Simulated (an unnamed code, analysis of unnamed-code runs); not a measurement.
## Can an added hole hop between Br atoms in MnBr2 (I4_1/amd)?

Question: does an added hole stay on the Br atom where it is started in MnBr2 (I4_1/amd), and if so, how high is the barrier for a hop to another Br site nearby? Model: a cell of 48 host atoms.

Program: the unnamed code. Level of theory: plane-wave PAW DFT, PBEsol+U; relaxation of all atoms of a supercell at fixed charge in a uniform background; PAW set soft_1. Results are calculated unless marked as measured.

## 1. The structure

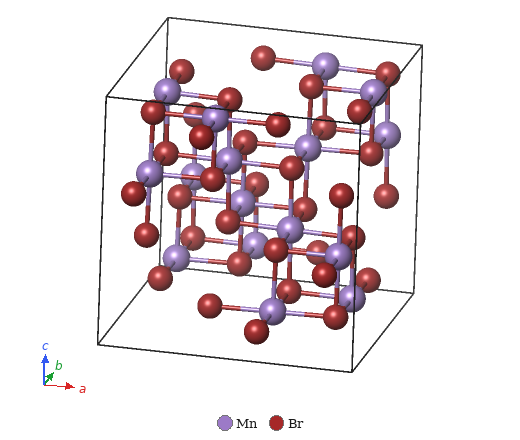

Start, viewed slightly off an axis; manganese light purple, bromine red. Some periodic images of atoms are drawn too.

The cell holds 48 atoms: 16 Mn and 32 Br. Its edges and angles: a = 10.952 Å, b = 10.952 Å, c = 10.950 Å, α = 90.0°, β = 90.0°, γ = 90.0°. It derives from MnBr2 (space group I4_1/amd). Nearest the centre at fractional (0.500, 0.379, 0.500): Br21 at 1.88 Å, Br19 at 1.88 Å, Mn1 at 1.94 Å, Mn15 at 1.94 Å, Br38 at 3.25 Å, Br48 at 3.25 Å, Mn12 at 3.32 Å, Mn6 at 3.32 Å.

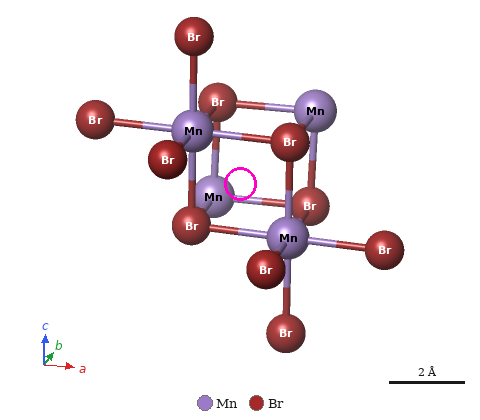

The atoms within 5 Å of the centre. A ring marks the centre wherever it is empty.

Hubbard terms: Mn d 4.0 eV, Br p 7.0 eV. They were chosen, not fitted, to curb self-interaction in the shells named, the trial site's among them. The two sites are Br21 and Br19. The cell's shortest repeat is 10.9 Å. The host's moments were started antiferromagnetic in the unit cell, high spin.

## 2. The cell without the carrier

The neutral cell is relaxed first, from small random displacements, so that bond lengths and moments with the carrier can be set beside those of a relaxed cell without it.

neutral.relax/input.yaml

```yaml
crystal:
  lattice:
    - [10.95194635, -6.0e-08, 0.0]
    - [-6.0e-08, 10.95194635, 0.0]
    - [0.0, 0.0, 10.94977192]
  atoms:
    - { symbol: Mn, position: [0.375, 0.375, 0.625], spin: 5.0 }
    - { symbol: Mn, position: [0.375, 0.875, 0.125], spin: 5.0 }
    - { symbol: Mn, position: [0.875, 0.375, 0.125], spin: 5.0 }
    - { symbol: Mn, position: [0.875, 0.875, 0.625], spin: 5.0 }
    - { symbol: Mn, position: [0.375, 0.125, 0.875], spin: -5.0 }
    - { symbol: Mn, position: [0.375, 0.625, 0.375], spin: -5.0 }
    - { symbol: Mn, position: [0.875, 0.125, 0.375], spin: -5.0 }
    - { symbol: Mn, position: [0.875, 0.625, 0.875], spin: -5.0 }
    - { symbol: Mn, position: [0.125, 0.125, 0.625], spin: 5.0 }
    - { symbol: Mn, position: [0.125, 0.625, 0.125], spin: 5.0 }
    - { symbol: Mn, position: [0.625, 0.125, 0.125], spin: 5.0 }
    - { symbol: Mn, position: [0.625, 0.625, 0.625], spin: 5.0 }
    - { symbol: Mn, position: [0.125, 0.375, 0.875], spin: -5.0 }
    - { symbol: Mn, position: [0.125, 0.875, 0.375], spin: -5.0 }
    - { symbol: Mn, position: [0.625, 0.375, 0.375], spin: -5.0 }
    - { symbol: Mn, position: [0.625, 0.875, 0.875], spin: -5.0 }
    - { symbol: Br, position: [0.120873, 0.379127, 0.12153] }
    - { symbol: Br, position: [0.120873, 0.879127, 0.62153] }
    - { symbol: Br, position: [0.620873, 0.379127, 0.62153] }
    - { symbol: Br, position: [0.620873, 0.879127, 0.12153] }
    - { symbol: Br, position: [0.379127, 0.379127, 0.37847] }
    - { symbol: Br, position: [0.379127, 0.879127, 0.87847] }
    - { symbol: Br, position: [0.879127, 0.379127, 0.87847] }
    - { symbol: Br, position: [0.879127, 0.879127, 0.37847] }
    - { symbol: Br, position: [0.129127, 0.370873, 0.62847] }
    - { symbol: Br, position: [0.129127, 0.870873, 0.12847] }
    - { symbol: Br, position: [0.629127, 0.370873, 0.12847] }
    - { symbol: Br, position: [0.629127, 0.870873, 0.62847] }
    - { symbol: Br, position: [0.370873, 0.370873, 0.87153] }
    - { symbol: Br, position: [0.370873, 0.870873, 0.37153] }
    - { symbol: Br, position: [0.870873, 0.370873, 0.37153] }
    - { symbol: Br, position: [0.870873, 0.870873, 0.87153] }
    - { symbol: Br, position: [0.129127, 0.129127, 0.87153] }
    - { symbol: Br, position: [0.129127, 0.629127, 0.37153] }
    - { symbol: Br, position: [0.629127, 0.129127, 0.37153] }
    - { symbol: Br, position: [0.629127, 0.629127, 0.87153] }
    - { symbol: Br, position: [0.379127, 0.120873, 0.12153] }
    - { symbol: Br, position: [0.379127, 0.620873, 0.62153] }
    - { symbol: Br, position: [0.879127, 0.120873, 0.62153] }
    - { symbol: Br, position: [0.879127, 0.620873, 0.12153] }
    - { symbol: Br, position: [0.370873, 0.129127, 0.62847] }
    - { symbol: Br, position: [0.370873, 0.629127, 0.12847] }
    - { symbol: Br, position: [0.870873, 0.129127, 0.12847] }
    - { symbol: Br, position: [0.870873, 0.629127, 0.62847] }
    - { symbol: Br, position: [0.120873, 0.120873, 0.37847] }
    - { symbol: Br, position: [0.120873, 0.620873, 0.87847] }
    - { symbol: Br, position: [0.620873, 0.120873, 0.87847] }
    - { symbol: Br, position: [0.620873, 0.620873, 0.37847] }
basis:
  ecutwfc: 420
  xc_grid: 2
hamiltonian:
  xc: pbesol
  hubbard:
    sites:
      - { species: Mn, l: d, u_eff: 4.0 }
      - { species: Br, l: p, u_eff: 7.0 }
    projectors: ortho-atomic
  pseudopotentials: { kind: paw, paw: { folder: soft_1 }, xc_functional: pbe }
kpoints:
  mp_grid: { grid: [1, 1, 1] }
magnetization:
  spin_polarized: true
  initial_magnetization: 0
  spin_locking: { lock_magnetization: hard }
scf:
  occupations: { method: fermi_dirac, width: 0.01 }
  max_iter: 120
  lower_state_search: "off"
output:
  forces: true
relax:
  f_tol: 0.02
  max_steps: 70
  random_displacement: { amplitude: 0.04, seed: 5492 }
checkpoint:
  write: "../neutral.relax.run"
  compress: false
  write_wavefunctions: true
  write_every: 100000
```

Started as:

```
> dft run input.yaml --threads 8 --pin off --max-ram 17899MiB --backend cpu --events-out ev --progress --plain --runs-dir out
```

Numbers of over 12 decimals in the logs are rounded to 6 here.

The log of the run:

```text
[... repeated set-up lines and file paths are left out, and long positions are rounded to six places ...]
Engine: dft, aarch64-unknown-linux-gnu
Pseudopotentials: kind: paw
Pseudopotential: Mn, paw, valence charge 15, recommended cutoff 420 eV (normal), soft_1/Mn.paw
Pseudopotential: Br, paw, valence charge 7, recommended cutoff 420 eV (normal), soft_1/Br.paw
Functional definition: PBEsol
  exchange = pbesol_x
  correlation = pbesol_c
Crystal: 48 atoms, lattice volume = 1313.372 Å³
Basis set: ecut = 420 eV, 25677 PW (Γ), exchange–correlation on 150×150×150 points (8 copies of the dense FFT grid, shifted against one another)
Bands: 280, of which v1, the nominal top of the filled ones, is band 232 counted from 1 (231 counted from 0)
Symmetry: 1 space group operations
k-points: 1
Non-local potential: Mn, projectors of the file, l = 0: 3, l = 1: 2, l = 2: 3, l = 3: 1
Non-local potential: Br, projectors of the file, l = 0: 2, l = 1: 2, l = 2: 2
PAW form: soft (Blöchl's): semilocal exchange-correlation on the pseudo side does not see the compensation charge
PAW frozen core: Mn, regenerated for the run's functional, and the local potential with it (the file was generated under x = pbe(κ = 0.804, μ = 0.219515), c = pbe(β = 0.066725))
PAW frozen core: Br, regenerated for the run's functional, and the local potential with it (the file was generated under x = pbe(κ = 0.804, μ = 0.219515), c = pbe(β = 0.066725))
PAW one-centre angular grid: Mn, 590 points (default); XC on 64 Gauss nodes
PAW one-centre angular grid: Br, 110 points (default); XC on 64 Gauss nodes
[...]
[... 1 atom left out ...]
  atom  21  Br     0.00180341    -0.00098278    -0.00277161
  [... 13 atoms left out ...]
  atom  35  Br     0.00141638    -0.00329533    -0.00057748
  [... 2 atoms left out ...]
  atom  38  Br     0.00130596     0.00018414     0.00042020
  [... 2 atoms left out ...]
  atom  41  Br     0.00201670     0.00389243    -0.00323171
  [... 6 atoms left out ...]
  atom  48  Br     0.00067697    -0.00022628    -0.00345387
  max |Σ_I F_I| component: 5.74e-5 eV/Å
--- Band table (eV) ---
  k-point 0 ↑: bands = ["-78.0552", "-78.0552", "-78.0549", "-78.0544", [... 272 left out ...] "8.3498", "8.3499", "8.3506", "8.3516"]
  k-point 0 ↓: bands = ["-78.0549", "-78.0548", "-78.0546", "-78.0542", [... 272 left out ...] "8.3497", "8.3504", "8.3508", "8.3513"]
Occupation matrices written to <dir>
--- Relaxed structure (4 steps of the walk, 4 accepted, 0 SCFs on fresh bases) ---
  F+E_penalty+E_count = -149451.02737962 eV   max|allowed force component| = 1.241e-2 eV/Å
  atoms:
    - { symbol: Mn, position: [0.374748, 0.374590, 0.624459] }
    - { symbol: Mn, position: [0.373955, 0.874688, 0.124271] }
[...]
- { symbol: Mn, position: [0.374951, 0.625017, 0.374171] }
[...]
- { symbol: Mn, position: [0.624406, 0.624419, 0.624920] }
[...]
- { symbol: Mn, position: [0.624605, 0.374713, 0.374571] }
[...]
- { symbol: Br, position: [0.619781, 0.379568, 0.620074] }
    [... 1 atom left out ...]
    - { symbol: Br, position: [0.379807, 0.379873, 0.379271] }
    [... 13 atoms left out ...]
    - { symbol: Br, position: [0.629906, 0.129778, 0.370535] }
    [... 2 atoms left out ...]
    - { symbol: Br, position: [0.379691, 0.619515, 0.619770] }
    [... 2 atoms left out ...]
    - { symbol: Br, position: [0.369985, 0.129617, 0.629617] }
    [... 6 atoms left out ...]
    - { symbol: Br, position: [0.619661, 0.619594, 0.379459] }
[key lines of the parts left out:]
SCF converged after 4 iterations
Magnetization: 0.0000 μB (232.0000 up, 232.0000 down)
Free energy (F): -149451.027380 eV
Fermi energy:    4.037665 (↑ 4.037677, ↓ 4.037654) eV
```

The job ended after 34 s (8 threads of Arm Neoverse V2, shared host; peak memory 2.3 GiB).

The largest displacement from an ideal site is 0.024 Å.

(Part 1 of 3 ends here.)

[Logs are printed without paths, hosts, clocks, repeated set-up lines and the standing remarks that a program may print on its own settings, such as how far it seeks lower states.]

[Hosts, paths, dates, database ids (printed as entryN), source tags and the programs' standing remarks are cut or masked in the printed files.]
